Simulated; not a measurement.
# ε₂ of KI by PBE, r²SCAN and LDA

KI (space group Fm3̄m, No. 225); a = 7.066 Å. The same cell was run with PBE, r²SCAN and LDA on 8 × 8 × 8 k-points with the bands interpolated in between, from independent transitions between the bands. The plot shows ε₂.

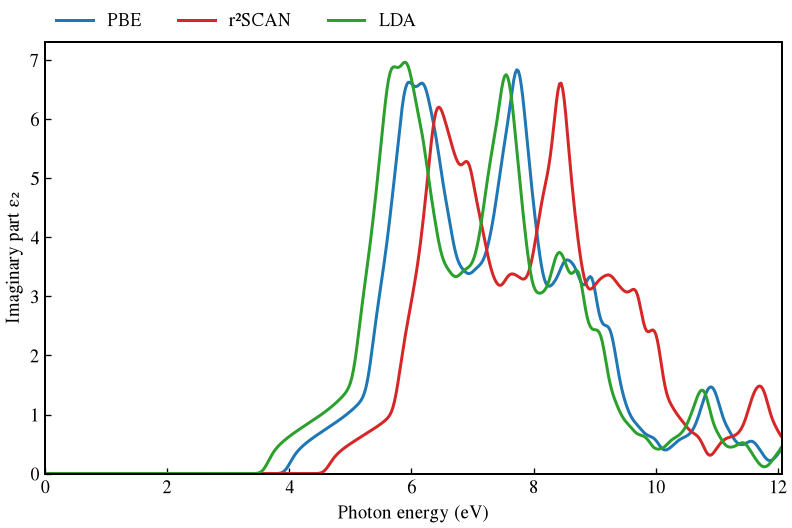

| functional | smallest vertical gap (eV) | ε∞ |
| --- | --- | --- |
| PBE | 3.97 | 3.24 |
| r²SCAN | 4.61 | 3.01 |
| LDA | 3.61 | 3.39 |

r²SCAN opens the widest vertical gap, 4.61 eV, 1.00 eV more than LDA, and has the lowest ε∞. Excitons are missing, so measured absorption is stronger near its onset. Local fields are left out. All of these functionals as a rule give too small a gap. Spin–orbit coupling, sizeable for I, isn't included.

Unless a measurement is named, the values are calculated.

Wall times of the underlying runs (SCF, optical response and bands, KI, 2 atoms, k-mesh 6×6×6, dense mesh 8×8×8), all on 4 threads of Intel Xeon at 2.60GHz (Ice Lake), shared host:

| level | cutoff | wall time |
| --- | --- | --- |
| LDA | 420 eV | 6.8 s |
| r2SCAN | 500 eV | 13 s |
| PBE | 420 eV | 6.5 s |
